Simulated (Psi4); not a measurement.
# C4H5N ((Z)-2-Butenenitrile) at wB97X-V/6-31G(d) (spherical functions)

Aim: the energy change on altering one bond length of C4H5N ((Z)-2-Butenenitrile) at wB97X-V/6-31G* (spherical functions), from 2 runs. 

Program for the calculation: Psi4 1.11.

1 further run of the same task is left out (set aside as unsound or not needed). Runs told in other sessions of the task aren't counted.

**The experiment to reproduce.**

NIST CCCBDB quotes, for the gas: dipole moment 4.08 D.

The results are compared with them further down.

## (1) Starting point

C4H5N has 10 atoms, charge 0, and is taken as a singlet. As SMILES, `C/C=C\C#N`. Geometry: relaxed at PBE0-D4/def2-TZVP.

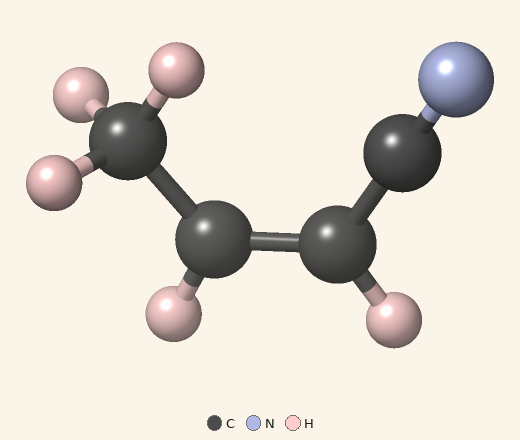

Viewed from a chosen angle; carbon dark grey, nitrogen light blue, hydrogen pink.

## (2) A single-point energy at wB97X-V/6-31G(d) (spherical functions)

Contents of c4h5n.json:

```json
{
 "schema_name": "qcschema_input",
 "schema_version": 1,
 "molecule": {
  "schema_name": "qcschema_molecule",
  "schema_version": 2,
  "symbols": ["C", "C", "C", "C", "N", "H", "H", "H", "H", "H"],
  "geometry": [-1.65228204, -1.70719748, 0.62245689, 0.94399379, -0.70067265, 0.9273264, 1.89036863, 1.32883651, -0.23419376, 0.46472145, 2.81353764, -1.96106329, -0.67189212, 4.0316551, -3.36418493, -2.7682598, -0.58541826, -0.69698769, -1.58931636, -3.66066407, -0.05351704, -2.62428157, -1.74879035, 2.4474032, 2.18896426, -1.70714079, 2.21326613, 3.81800266, 1.93581654, 0.09949408],
  "molecular_charge": 0,
  "molecular_multiplicity": 1,
  "fix_symmetry": "c1",
  "fix_com": true,
  "fix_orientation": true
 },
 "driver": "energy",
 "model": {
  "method": "wb97x-v",
  "basis": "6-31G*"
 },
 "keywords": {
  "puream": true,
  "e_convergence": 1e-09,
  "d_convergence": 1e-08,
  "scf_type": "pk",
  "dft_radial_points": 99,
  "dft_spherical_points": 590
 }
}
```

Launch:

```bash
psi4 --qcschema c4h5n.json -n 1 --memory 2200MB
```

stdout:

```text
[...]
  Running in c1 symmetry.
[...]
  Nuclear repulsion =  142.540530482370741
[...]
  Multiplicity = 1
[...]
  Nalpha       = 18
  Nbeta        = 18
[...]
    Number of basis functions: 80
[...]
   @RKS iter   1:  -209.93002455515224   -9.03453e-01   6.72406e-03 DIIS/ADIIS
[...]
   @RKS iter  13:  -210.08135694968414   -1.13687e-12   3.45156e-09 DIIS
[...]
    Orbital Energies [Eh]
    ---------------------
    Doubly Occupied:
       1A    -14.422611     2A    -10.323250     3A    -10.320353
       4A    -10.316568     5A    -10.289167     6A     -1.035243
       7A     -0.962782     8A     -0.859656     9A     -0.744745
      10A     -0.630647    11A     -0.598716    12A     -0.547213
      13A     -0.508942    14A     -0.495899    15A     -0.476741
      16A     -0.464072    17A     -0.433351    18A     -0.366576
[...]
  @RKS Final Energy:  -210.08135694968414
   => Energetics <=
    Nuclear Repulsion Energy =            142.5405304823707411
    One-Electron Energy =                -563.7315146566629664
    Two-Electron Energy =                 231.9234310785347191
    DFT Exchange-Correlation Energy =     -20.9563886297571429
    Empirical Dispersion Energy =           0.0000000000000000
    VV10 Nonlocal Energy =                  0.1425847758304881
    Total Energy =                       -210.0813569496841353
[...]
 Multipole Moments:
 ------------------------------------------------------------------------------------
     Multipole            Electronic (a.u.)      Nuclear  (a.u.)        Total (a.u.)
 ------------------------------------------------------------------------------------
 L = 1.  Multiply by 2.5417464519 to convert [e a0] to [Debye]
 Dipole X            :         -3.6878147            4.2026753            0.5148606
 Dipole Y            :        -33.9848505           32.8624129           -1.1224376
 Dipole Z            :         24.4847939          -23.4124784            1.0723155
 Magnitude           :                                                    1.6354841
[...]
```

The result, in JSON:

```text
{
 "driver": "energy",
 "model": {
  "method": "wb97x-v",
  "basis": "6-31G*"
 },
 "success": true,
 "return_result": -210.08135694968414,
 "properties": {
  "calcinfo_nbasis": 80,
  "calcinfo_nmo": 80,
  "calcinfo_nalpha": 18,
  "calcinfo_nbeta": 18,
  "calcinfo_natom": 10,
  "nuclear_repulsion_energy": 142.54053048237074,
  "return_energy": -210.08135694968414,
  "scf_one_electron_energy": -563.731514656663,
  "scf_two_electron_energy": 231.92343107853472,
  "scf_vv10_energy": 0.14258477583048806,
  "scf_xc_energy": -20.956388629757143,
  "scf_dipole_moment": [0.5148606188708085, -1.1224376148594644, 1.0723155150151271],
  "scf_total_energy": -210.08135694968414,
  "scf_iterations": 13
 }
}
```

It took 2.3 min on 1 thread of Intel Xeon 6975P-C (Granite Rapids), shared host; peak memory 1.4 GiB.

## (3) The distorted shape

Contents of run.py:

```python
import numpy as np
from ase.calculators.psi4 import Psi4
from ase import Atoms

a = Atoms(['C', 'C', 'C', 'C', 'N', 'H', 'H', 'H', 'H', 'H'], positions=[
    [-0.497134, -1.296251, 0.786307],
    [0.876756, -0.763621, 0.947637],
    [1.377556, 0.310349, 0.332987],
    [0.245920, 1.488860, -1.037750],
    [-0.355550, 2.133460, -1.780250],
    [-1.087684, -0.702631, 0.088087],
    [-0.463814, -2.329981, 0.428597],
    [-1.011494, -1.318261, 1.752027],
    [1.535566, -1.296221, 1.628127],
    [2.397616, 0.631549, 0.509567],
])
calc = Psi4(atoms=a, method='wb97x-v', basis='6-31G*', memory='2200MB', num_threads=1, charge=0, multiplicity=1, label='psi4-calc')
calc.psi4.set_options({'puream': True, 'e_convergence': 1e-09, 'd_convergence': 1e-08, 'scf_type': 'pk', 'dft_radial_points': 99, 'dft_spherical_points': 590})
a.calc = calc

print(f'energy: {a.get_potential_energy():.6f} eV')
```

Launch:

```bash
python run.py
```

psi4-calc.dat:

```text
[...]
  Running in c1 symmetry.
[...]
  Nuclear repulsion =  130.496292167782286
[...]
  Multiplicity = 1
[...]
  Nalpha       = 18
  Nbeta        = 18
[...]
    Number of basis functions: 80
[...]
   @RKS iter   1:  -209.79353576999316   -1.34549e+00   7.40842e-03 ADIIS/DIIS
[...]
   @RKS iter  13:  -209.96756177182064   -2.07478e-12   3.92167e-09 DIIS
[...]
    Orbital Energies [Eh]
    ---------------------
    Doubly Occupied:
       1A    -14.412473     2A    -10.385015     3A    -10.336470
       4A    -10.323377     5A    -10.296118     6A     -1.014413
       7A     -0.963789     8A     -0.848277     9A     -0.698254
      10A     -0.626791    11A     -0.554201    12A     -0.550933
      13A     -0.512089    14A     -0.506446    15A     -0.434861
      16A     -0.433954    17A     -0.429298    18A     -0.397041
[...]
  @RKS Final Energy:  -209.96756177182064
   => Energetics <=
    Nuclear Repulsion Energy =            130.4962921677822862
    One-Electron Energy =                -539.6541280592105068
    Two-Electron Energy =                 219.8535320185511068
    DFT Exchange-Correlation Energy =     -20.8069999697736208
    Empirical Dispersion Energy =           0.0000000000000000
    VV10 Nonlocal Energy =                  0.1437420708301137
    Total Energy =                       -209.9675617718206411
[...]
 Multipole Moments:
 ------------------------------------------------------------------------------------
     Multipole            Electronic (a.u.)      Nuclear  (a.u.)        Total (a.u.)
 ------------------------------------------------------------------------------------
 L = 1.  Multiply by 2.5417464519 to convert [e a0] to [Debye]
 Dipole X            :          0.9462576           -0.1426118            0.8036457
 Dipole Y            :          4.7435004           -6.2238207           -1.4803203
 Dipole Z            :         -3.2388142            4.7046619            1.4658477
 Magnitude           :                                                    2.2329138
[...]
```

Standard output:

```text
energy: -5713.508376 eV
```

Wall time 2.2 min (1 thread of Intel Xeon 6975P-C (Granite Rapids), shared host); peak memory 1.4 GiB.

## (4) What came out

Level: wB97X-V/6-31G* (spherical functions).

| quantity | value |
| --- | --- |
| first shape: total energy | -210.08136 Eh |
| first shape: dipole moment | 4.16 D |
| first shape: HOMO energy | -9.98 eV |
| first shape: LUMO energy | 1.27 eV |
| first shape: HOMO–LUMO gap | 11.25 eV |
| distorted shape: total energy | -209.96756 Eh |
| distorted shape: dipole moment | 5.68 D |
| distorted shape: HOMO energy | -10.80 eV |
| distorted shape: LUMO energy | 0.31 eV |
| distorted shape: HOMO–LUMO gap | 11.11 eV |
| energy change with the C3–C4 bond stretched from 1.422 to 2.133 Å | 3.097 eV |

In words: With the C3–C4 bond stretched from 1.422 to 2.133 Å the energy rises by 3.10 eV (71 kcal/mol). The first shape isn't relaxed at this level, so the change isn't measured from a minimum. The measured dipole moment is 4.08 D (NIST CCCBDB); the computed value is 0.08 D (1.9 %) too high.
